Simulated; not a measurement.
# Nb_Si (−1) in a 126-atom cell of Si3N4 (P6_3/m)

Aim: the structure, spin and electronic states of Nb_Si in Si3N4 (P6_3/m) with charge −1. The model is a cell of 126 host atoms with 1 Si taken out and 1 Nb put in.

Calculated with an electronic-structure code; plane-wave PAW DFT, PBEsol; relaxation and single points of a defect supercell at fixed charge in a uniform background.

**1. The structure**

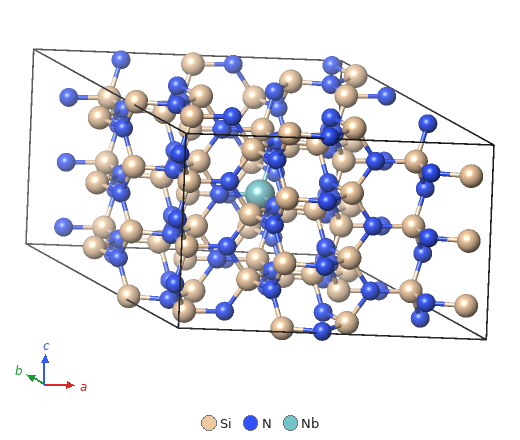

Start, viewed slightly off an axis; silicon light orange, nitrogen blue, niobium teal. Some periodic images of atoms are drawn too.

The cell holds 126 atoms: 53 Si, 72 N and 1 Nb. Its edges and angles: a = 13.206 Å, b = 13.206 Å, c = 8.731 Å, α = 90.0°, β = 90.0°, γ = 120.0°. It derives from Si3N4 (space group P6_3/m). Nearest the centre at fractional (0.353, 0.473, 0.583): Nb44 at 0.00 Å, N62 at 1.73 Å, N113 at 1.74 Å, N71 at 1.74 Å, N67 at 1.74 Å, Si86 at 2.91 Å, Si2 at 2.91 Å, Si56 at 3.00 Å. The cell carries charge −1.

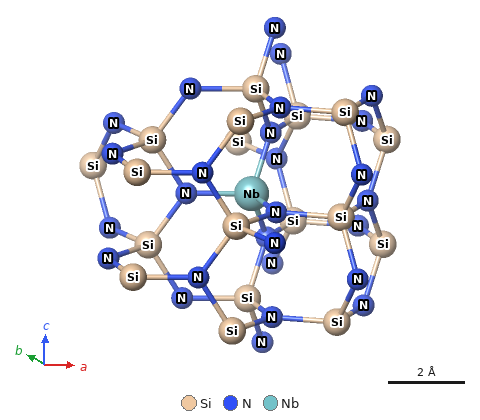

The atoms within 5 Å of the centre.

Screening for the image-charge correction: ε∞ = (4.29, 4.29, 4.37), ε0 = (8.29, 8.29, 8.25), from a response run on this crystal (DFPT, PBEsol) at that run's own cell.

The cell's shortest repeat is 8.7 Å.

The run is spin-polarised, with the moment locked to 2 μB.

**2. Geometry, PBEsol**

Random displacements of about 0.05 Å break the site symmetry at the start, so that the relaxation can reach a distorted minimum if there is one. Forces are taken at one point at (¼, ¼, ¼). The cell holds 1 electron more than the neutral one, with a uniform background that keeps it neutral on the whole. The moment is locked at 2 μB to get this spin state; other moments, where tried, are runs of their own.

Contents of qm1_M2.relax/input.yaml:

```yaml
crystal:
  lattice:
    - [11.43668588, 6.60297367, 0.0]
    - [-11.43668588, 6.60297367, 0.0]
    - [0.0, 0.0, 8.73076733]
  atoms:
    - { symbol: Si, position: [0.01950046, 0.80655545, 0.25] }
    - { symbol: Si, position: [0.3528338, 0.47322211, 0.25] }
    - { symbol: Si, position: [0.68616713, 0.13988878, 0.25] }
    - { symbol: Si, position: [0.21294502, 0.01950046, 0.08333333] }
    - { symbol: Si, position: [0.54627835, 0.68616713, 0.08333333] }
    - { symbol: Si, position: [0.87961168, 0.3528338, 0.08333333] }
    - { symbol: Si, position: [0.13988878, 0.45372165, 0.08333333] }
    - { symbol: Si, position: [0.47322211, 0.12038832, 0.08333333] }
    - { symbol: Si, position: [0.80655545, 0.78705498, 0.08333333] }
    - { symbol: Si, position: [0.19344455, 0.21294502, 0.25] }
    - { symbol: Si, position: [0.52677789, 0.87961168, 0.25] }
    - { symbol: Si, position: [0.86011122, 0.54627835, 0.25] }
    - { symbol: Si, position: [0.12038832, 0.6471662, 0.25] }
    - { symbol: Si, position: [0.45372165, 0.31383287, 0.25] }
    - { symbol: Si, position: [0.78705498, 0.98049954, 0.25] }
    - { symbol: Si, position: [0.31383287, 0.86011122, 0.08333333] }
    - { symbol: Si, position: [0.6471662, 0.52677789, 0.08333333] }
    - { symbol: Si, position: [0.98049954, 0.19344455, 0.08333333] }
    - { symbol: "N", position: [0.0, 0.66666667, 0.25] }
    - { symbol: "N", position: [0.33333333, 0.33333333, 0.25] }
    - { symbol: "N", position: [0.66666667, 0.0, 0.25] }
    - { symbol: "N", position: [0.0, 0.33333333, 0.08333333] }
    - { symbol: "N", position: [0.33333333, 0.0, 0.08333333] }
    - { symbol: "N", position: [0.66666667, 0.66666667, 0.08333333] }
    - { symbol: "N", position: [0.21345843, 0.45653274, 0.25] }
    - { symbol: "N", position: [0.54679176, 0.12319941, 0.25] }
    - { symbol: "N", position: [0.8801251, 0.78986608, 0.25] }
    - { symbol: "N", position: [0.09025902, 0.8801251, 0.08333333] }
    - { symbol: "N", position: [0.42359235, 0.54679176, 0.08333333] }
    - { symbol: "N", position: [0.75692569, 0.21345843, 0.08333333] }
    - { symbol: "N", position: [0.12319941, 0.57640765, 0.08333333] }
    - { symbol: "N", position: [0.45653274, 0.24307431, 0.08333333] }
    - { symbol: "N", position: [0.78986608, 0.90974098, 0.08333333] }
    - { symbol: "N", position: [0.21013392, 0.09025902, 0.25] }
    - { symbol: "N", position: [0.54346726, 0.75692569, 0.25] }
    - { symbol: "N", position: [0.87680059, 0.42359235, 0.25] }
    - { symbol: "N", position: [0.1198749, 0.21013392, 0.08333333] }
    - { symbol: "N", position: [0.45320824, 0.87680059, 0.08333333] }
    - { symbol: "N", position: [0.78654157, 0.54346726, 0.08333333] }
    - { symbol: "N", position: [0.24307431, 0.78654157, 0.25] }
    - { symbol: "N", position: [0.57640765, 0.45320824, 0.25] }
    - { symbol: "N", position: [0.90974098, 0.1198749, 0.25] }
    - { symbol: Si, position: [0.01950046, 0.80655545, 0.58333333] }
    - { symbol: Nb, position: [0.3528338, 0.47322211, 0.58333333], spin: 2.0 }
    - { symbol: Si, position: [0.68616713, 0.13988878, 0.58333333] }
    - { symbol: Si, position: [0.21294502, 0.01950046, 0.41666667] }
    - { symbol: Si, position: [0.54627835, 0.68616713, 0.41666667] }
    - { symbol: Si, position: [0.87961168, 0.3528338, 0.41666667] }
    - { symbol: Si, position: [0.13988878, 0.45372165, 0.41666667] }
    - { symbol: Si, position: [0.47322211, 0.12038832, 0.41666667] }
    - { symbol: Si, position: [0.80655545, 0.78705498, 0.41666667] }
    - { symbol: Si, position: [0.19344455, 0.21294502, 0.58333333] }
    - { symbol: Si, position: [0.52677789, 0.87961168, 0.58333333] }
    - { symbol: Si, position: [0.86011122, 0.54627835, 0.58333333] }
    - { symbol: Si, position: [0.12038832, 0.6471662, 0.58333333] }
    - { symbol: Si, position: [0.45372165, 0.31383287, 0.58333333] }
    - { symbol: Si, position: [0.78705498, 0.98049954, 0.58333333] }
    - { symbol: Si, position: [0.31383287, 0.86011122, 0.41666667] }
    - { symbol: Si, position: [0.6471662, 0.52677789, 0.41666667] }
    - { symbol: Si, position: [0.98049954, 0.19344455, 0.41666667] }
    - { symbol: "N", position: [0.0, 0.66666667, 0.58333333] }
    - { symbol: "N", position: [0.33333333, 0.33333333, 0.58333333] }
    - { symbol: "N", position: [0.66666667, 0.0, 0.58333333] }
    - { symbol: "N", position: [0.0, 0.33333333, 0.41666667] }
    - { symbol: "N", position: [0.33333333, 0.0, 0.41666667] }
    - { symbol: "N", position: [0.66666667, 0.66666667, 0.41666667] }
    - { symbol: "N", position: [0.21345843, 0.45653274, 0.58333333] }
    - { symbol: "N", position: [0.54679176, 0.12319941, 0.58333333] }
    - { symbol: "N", position: [0.8801251, 0.78986608, 0.58333333] }
    - { symbol: "N", position: [0.09025902, 0.8801251, 0.41666667] }
    - { symbol: "N", position: [0.42359235, 0.54679176, 0.41666667] }
    - { symbol: "N", position: [0.75692569, 0.21345843, 0.41666667] }
    - { symbol: "N", position: [0.12319941, 0.57640765, 0.41666667] }
    - { symbol: "N", position: [0.45653274, 0.24307431, 0.41666667] }
    - { symbol: "N", position: [0.78986608, 0.90974098, 0.41666667] }
    - { symbol: "N", position: [0.21013392, 0.09025902, 0.58333333] }
    - { symbol: "N", position: [0.54346726, 0.75692569, 0.58333333] }
    - { symbol: "N", position: [0.87680059, 0.42359235, 0.58333333] }
    - { symbol: "N", position: [0.1198749, 0.21013392, 0.41666667] }
    - { symbol: "N", position: [0.45320824, 0.87680059, 0.41666667] }
    - { symbol: "N", position: [0.78654157, 0.54346726, 0.41666667] }
    - { symbol: "N", position: [0.24307431, 0.78654157, 0.58333333] }
    - { symbol: "N", position: [0.57640765, 0.45320824, 0.58333333] }
    - { symbol: "N", position: [0.90974098, 0.1198749, 0.58333333] }
    - { symbol: Si, position: [0.01950046, 0.80655545, 0.91666667] }
    - { symbol: Si, position: [0.3528338, 0.47322211, 0.91666667] }
    - { symbol: Si, position: [0.68616713, 0.13988878, 0.91666667] }
    - { symbol: Si, position: [0.21294502, 0.01950046, 0.75] }
    - { symbol: Si, position: [0.54627835, 0.68616713, 0.75] }
    - { symbol: Si, position: [0.87961168, 0.3528338, 0.75] }
    - { symbol: Si, position: [0.13988878, 0.45372165, 0.75] }
    - { symbol: Si, position: [0.47322211, 0.12038832, 0.75] }
    - { symbol: Si, position: [0.80655545, 0.78705498, 0.75] }
    - { symbol: Si, position: [0.19344455, 0.21294502, 0.91666667] }
    - { symbol: Si, position: [0.52677789, 0.87961168, 0.91666667] }
    - { symbol: Si, position: [0.86011122, 0.54627835, 0.91666667] }
    - { symbol: Si, position: [0.12038832, 0.6471662, 0.91666667] }
    - { symbol: Si, position: [0.45372165, 0.31383287, 0.91666667] }
    - { symbol: Si, position: [0.78705498, 0.98049954, 0.91666667] }
    - { symbol: Si, position: [0.31383287, 0.86011122, 0.75] }
    - { symbol: Si, position: [0.6471662, 0.52677789, 0.75] }
    - { symbol: Si, position: [0.98049954, 0.19344455, 0.75] }
    - { symbol: "N", position: [0.0, 0.66666667, 0.91666667] }
    - { symbol: "N", position: [0.33333333, 0.33333333, 0.91666667] }
    - { symbol: "N", position: [0.66666667, 0.0, 0.91666667] }
    - { symbol: "N", position: [0.0, 0.33333333, 0.75] }
    - { symbol: "N", position: [0.33333333, 0.0, 0.75] }
    - { symbol: "N", position: [0.66666667, 0.66666667, 0.75] }
    - { symbol: "N", position: [0.21345843, 0.45653274, 0.91666667] }
    - { symbol: "N", position: [0.54679176, 0.12319941, 0.91666667] }
    - { symbol: "N", position: [0.8801251, 0.78986608, 0.91666667] }
    - { symbol: "N", position: [0.09025902, 0.8801251, 0.75] }
    - { symbol: "N", position: [0.42359235, 0.54679176, 0.75] }
    - { symbol: "N", position: [0.75692569, 0.21345843, 0.75] }
    - { symbol: "N", position: [0.12319941, 0.57640765, 0.75] }
    - { symbol: "N", position: [0.45653274, 0.24307431, 0.75] }
    - { symbol: "N", position: [0.78986608, 0.90974098, 0.75] }
    - { symbol: "N", position: [0.21013392, 0.09025902, 0.91666667] }
    - { symbol: "N", position: [0.54346726, 0.75692569, 0.91666667] }
    - { symbol: "N", position: [0.87680059, 0.42359235, 0.91666667] }
    - { symbol: "N", position: [0.1198749, 0.21013392, 0.75] }
    - { symbol: "N", position: [0.45320824, 0.87680059, 0.75] }
    - { symbol: "N", position: [0.78654157, 0.54346726, 0.75] }
    - { symbol: "N", position: [0.24307431, 0.78654157, 0.91666667] }
    - { symbol: "N", position: [0.57640765, 0.45320824, 0.91666667] }
    - { symbol: "N", position: [0.90974098, 0.1198749, 0.91666667] }
  host:
    repeats: [1, 1, 3]
    atoms:
      - { symbol: Si, position: [0.01950046, 0.80655545, 0.75] }
      - { symbol: Si, position: [0.3528338, 0.47322211, 0.75] }
      # ... 40 more atoms of the perfect host
total_charge: -1
basis:
  ecutwfc: 420
  xc_grid: 2
hamiltonian:
  xc: pbesol
  pseudopotentials: { kind: paw, paw: { folder: soft_1 }, xc_functional: pbe }
kpoints:
  mp_grid: { grid: [1, 1, 1], shift: [0.25, 0.25, 0.25] }
magnetization:
  spin_polarized: true
  initial_magnetization: 2
  spin_locking: { lock_magnetization: hard }
scf:
  occupations: { method: fixed }
  max_iter: 100
output:
  forces: true
  charged_corrections:
    epsilon: [4.29, 4.29, 4.37]
    static_epsilon: [8.29, 8.29, 8.25]
    defect_position: [0.352834, 0.473222, 0.583333]
relax:
  f_tol: 0.02
  max_steps: 80
  random_displacement: { amplitude: 0.05, seed: 4684 }
checkpoint:
  write: "../qm1_M2.relax.run"
  compress: false
  write_wavefunctions: true
  write_every: 100000
```

Started as:

```sh
$ dft run input.yaml --threads 4 --pin off --max-ram 15073MiB --backend cpu --events-out ev --progress --plain --runs-dir out
```

Numbers of over 12 decimals in the logs are rounded to 6 here.

The program printed:

```text
[... repeated set-up lines and file paths are left out, and long positions are rounded to six places ...]
Engine: dft, aarch64-unknown-linux-gnu
Pseudopotentials: kind: paw
Pseudopotential: Si, paw, valence charge 4, recommended cutoff 420 eV (normal), soft_1/Si.paw
Pseudopotential: N, paw, valence charge 5, recommended cutoff 420 eV (normal), soft_1/N.paw
Pseudopotential: Nb, paw, valence charge 13, recommended cutoff 420 eV (normal), soft_1/Nb.paw
Functional definition: PBEsol
  exchange = pbesol_x
  correlation = pbesol_c
Crystal: 126 atoms, lattice volume = 1318.628 Å³
Basis set: ecut = 420 eV, 25805 PW (Γ), exchange–correlation on 180×180×120 points (8 copies of the dense FFT grid, shifted against one another)
Bands: 420, of which v1, the nominal top of the filled ones, is band 293 counted from 1 (292 counted from 0)
Symmetry: 1 space group operations
k-points: 1
Non-local potential: Si, projectors of the file, l = 0: 2, l = 1: 2, l = 2: 1
Non-local potential: N, projectors of the file, l = 0: 2, l = 1: 2, l = 2: 1
Non-local potential: Nb, projectors of the file, l = 0: 3, l = 1: 2, l = 2: 2, l = 3: 1
PAW form: soft (Blöchl's): semilocal exchange-correlation on the pseudo side does not see the compensation charge
PAW frozen core: Si, regenerated for the run's functional, and the local potential with it (the file was generated under x = pbe(κ = 0.804, μ = 0.219515), c = pbe(β = 0.066725))
PAW frozen core: N, regenerated for the run's functional, and the local potential with it (the file was generated under x = pbe(κ = 0.804, μ = 0.219515), c = pbe(β = 0.066725))
PAW frozen core: Nb, regenerated for the run's functional, and the local potential with it (the file was generated under x = pbe(κ = 0.804, μ = 0.219515), c = pbe(β = 0.066725))
PAW one-centre angular grid: Si, 110 points (default); XC on 64 Gauss nodes
PAW one-centre angular grid: N, 110 points (default); XC on 64 Gauss nodes
PAW one-centre angular grid: Nb, 590 points (default); XC on 64 Gauss nodes
Initial density: superposition of atomic densities (chi_scale 0.1, normalization cell, long waves kept (reshape's long-wave potential 0.34 eV rms))
Starting moments: Σ|m| = 2 μB on 1 of 126 sites
Initial wavefunctions: pseudopotential atomic-orbital guess
Functional: x = pbesol(κ = 0.804, μ = 0.123457), c = pbesol(β = 0.046)
SCF iter   1: F=—  HF=-64912.182261 eV  |F-HF|=—  |Δ(HF+E_count)|=         —  Δρ=7.40e-2 (↑7.35e-2 ↓7.40e-2)  dr2=3.15e2  dr2_m=5.04e-1  M=2.000 μB ∫|m|=2.045 μB  β_m=0.30  ethr=3.10e-3  ⟨swp⟩=6.0  Hψ=3318  notcnv=0  defer=248
preconditioner: auto → Resta (q_TF=auto, 2.383 Å⁻¹)  ε∞=3.6  [insulator: Δε(μ)=0.847 eV  Ē_g=15.232 eV  n_scr=282 (ndim 8)  ℏωp=24.6 eV  f_vac=0.010  ε∞_Penn≈3.6]
spin=Collinear: Resta preconditioning applied to the charge; magnetization (m = ρ↑ − ρ↓) channel mixes plain (no charge-response kernel on spin).
SCF iter   2: F=—  HF=-64837.331237 eV  |F-HF|=—  |Δ(HF+E_count)|=    7.49e1  Δρ=3.89e-2 (↑3.82e-2 ↓3.89e-2)  dr2=8.49e1  dr2_m=3.19e-1  M=2.000 μB ∫|m|=2.051 μB  β_m=0.45  ethr=3.10e-3  ⟨swp⟩=4.0  Hψ=1452  notcnv=0  defer=248
SCF iter   3: F=—  HF=-64815.101844 eV  |F-HF|=—  |Δ(HF+E_count)|=    2.22e1  Δρ=1.68e-2 (↑1.68e-2 ↓1.39e-2)  dr2=7.66e0  dr2_m=4.15e-1  M=2.000 μB ∫|m|=2.133 μB  β_m=0.65  ethr=3.10e-3  ⟨swp⟩=4.5  Hψ=1768  notcnv=0  defer=247
SCF iter   4: F=—  HF=-64814.401610 eV  |F-HF|=—  |Δ(HF+E_count)|=   7.00e-1  Δρ=7.69e-3 (↑7.69e-3 ↓6.27e-3)  dr2=3.98e0  dr2_m=4.02e-2  M=2.000 μB ∫|m|=2.124 μB  β_m=0.68  ethr=1.31e-3  ⟨swp⟩=4.0  Hψ=1762  notcnv=0  defer=247
SCF iter   5: F=—  HF=-64814.053780 eV  |F-HF|=—  |Δ(HF+E_count)|=   3.48e-1  Δρ=2.50e-3 (↑2.50e-3 ↓9.80e-4)  dr2=3.28e-1  dr2_m=1.64e-2  M=2.000 μB ∫|m|=2.115 μB  β_m=0.84  ethr=6.79e-4  ⟨swp⟩=3.5  Hψ=753  notcnv=0  defer=247
[...]
Stability checked in part: among states of this total moment the steps that led to this state did not find it unstable. No probe was made; neither looks for a lower state of another moment (fixed_total_moment; see scf.lower_state_search)
Magnetization: 2.0000 μB (294.0000 up, 292.0000 down)
Absolute magnetization: 2.1136 μB (∫|ρ↑−ρ↓|, with the PAW one-centre terms)
Spin contamination: 0.0056 ħ² per cell (⟨S²⟩ above its minimum at these occupations)
Per-site moments (μB) at R_I (Å): [(0.00011024, 0.711869), (0.00536583, 0.685822), (4.813777021887278e-5, 0.710262), [... 123 left out ...]
Free energy (F): -64824.111663 eV
Harris-Foulkes:  -64824.111663 eV  (|F-HF|=2.84e-10)
Internal energy: -64824.111663 eV  (E = F + TS)
E sigma→0 (E₀):  -64824.111663 eV
Fermi energy:    11.141362 (↑ 11.141362, ↓ 8.090106) eV
--- Per-component energies (eV) ---
  E_band       = 382.720602
  E_kinetic    = 12316.398226
  E_local      = -19473.818326  (includes V_loc(G=0)·N_el)
  E_nonlocal   = 3755.493487
  E_hartree    = 6903.344743
  E_xc         = -7497.760777
  E_vxc        = -8303.240092  (∫ρ·V_xc dr)
  E_paw        = -38327.019565  (= ΣΔE_a)
  E_vpaw       = -1718.867336  (= ΣTr[D̂ρ^β])
  E_aug_tail   = 0.064680  (compensation charges beyond the density's cutoff)
  E_ewald      = -22504.698672
  E_core_change = 3.884541  (= ΣΔE_core)
  E_smearing   = -0.000000  (= −TS)
  E_closure    = 0.000000  (closes the sum)
  E_deformation_potential = -16.443875  (in the stress; not in F)
  Σ components = -64824.111663   (vs F -64824.111663, Δ=0.00e0)
--- Forces (eV/Å), atoms counted from 1 ---
  atom   1  Si    -0.00052608    -0.00287024     0.00147725
  atom   2  Si    -0.00132575    -0.00128636    -0.00313194
  [... 41 atoms left out ...]
  atom  44  Nb     0.00340614    -0.01415677    -0.00267164
  [... 2 atoms left out ...]
  atom  47  Si     0.00003667     0.00246980    -0.00290512
  [... 4 atoms left out ...]
  atom  52  Si     0.00060610    -0.00260751    -0.00148406
  [... 3 atoms left out ...]
  atom  56  Si    -0.00573898     0.00345043    -0.00208617
  [... 5 atoms left out ...]
  atom  62  N     -0.00494863     0.00643923    -0.00333491
  [... 4 atoms left out ...]
  atom  67  N      0.00697127     0.01323148    -0.00062613
  [... 3 atoms left out ...]
  atom  71  N     -0.00057136    -0.00305232     0.00363147
  [... 14 atoms left out ...]
  atom  86  Si    -0.00400804     0.00186960     0.00427489
  [... 26 atoms left out ...]
  atom 113  N     -0.00113166    -0.00289958    -0.00451479
  [... 13 atoms left out ...]
  max |Σ_I F_I| component: 3.26e-5 eV/Å
--- Charged-cell corrections in eV (Makov–Payne, q = -1.000 e, ε = [8.290, 8.290, 8.250]) ---
  F (periodic)     = -64824.111663  (uncorrected; the corrections below are reported, never added to it)
  E_corr1          = +0.218289  (monopole, q²α_M/2ε̄L, of the cell on which ε is isotropic)
  F Makov-Payne    = -64823.893373  (F + E_corr1; no measured alignment; for a localised charge, not one spread in a band: unchecked)
  no potential alignment in this run, which stands beside a crystal: run the host's input off dft write-host-input, and read the two finished runs by dft place-levels (neither reads a slab, a wire or a sheet, whose cell leaves a vacuum)
--- Band table (eV) ---
  k-point 0 ↑: bands = ["-44.7046", "-21.2296", "-21.1464", "-20.9256", [... 412 left out ...] "17.2461", "17.2723", "17.3012", "17.3303"]
  k-point 0 ↓: bands = ["-43.9723", "-20.6124", "-20.3742", "-19.8533", [... 412 left out ...] "17.2638", "17.2849", "17.3144", "17.3453"]
--- Relaxed structure (8 steps of the walk, 8 accepted, 0 SCFs on fresh bases) ---
  F+E_penalty+E_count = -64824.11166295 eV   max|allowed force component| = 1.416e-2 eV/Å
  atoms:
    - { symbol: Si, position: [0.018488, 0.804385, 0.249361] }
    - { symbol: Si, position: [0.350230, 0.476307, 0.246255] }
    [... 41 atoms left out ...]
    - { symbol: Nb, position: [0.379601, 0.470780, 0.584029] }
    [... 2 atoms left out ...]
    - { symbol: Si, position: [0.550758, 0.691945, 0.414120] }
    [... 4 atoms left out ...]
    - { symbol: Si, position: [0.185059, 0.200431, 0.583974] }
    [... 3 atoms left out ...]
    - { symbol: Si, position: [0.454573, 0.305469, 0.583970] }
    [... 5 atoms left out ...]
    - { symbol: N, position: [0.326739, 0.303046, 0.584067] }
    [... 4 atoms left out ...]
    - { symbol: N, position: [0.211239, 0.454982, 0.584051] }
    [... 3 atoms left out ...]
    - { symbol: N, position: [0.428749, 0.562396, 0.390016] }
    [... 14 atoms left out ...]
    - { symbol: Si, position: [0.350203, 0.476311, 0.921763] }
    [... 26 atoms left out ...]
    - { symbol: N, position: [0.428655, 0.562451, 0.778010] }
    [... 13 atoms left out ...]
[key lines of the parts left out:]
SCF converged after 6 iterations
```

Wall time 8.6 min (4 threads of Arm Neoverse V1, shared host); peak memory 5.7 GiB.

(Continued in part 2 of 2.)

[Logs are printed without paths, hosts, clocks, repeated set-up lines and the standing remarks that a program may print on its own settings, such as how far it seeks lower states.]

[Hosts, paths, dates, database ids (printed as entryN), source tags and the programs' standing remarks are cut or masked in the printed files.]

[A defect's name tells the site on which it was built; relaxed atoms can leave that site.]

[For some hosts the program warned that the k-mesh of the response run may be too coarse for force constants and the static dielectric constant; such warnings are not shown here.]
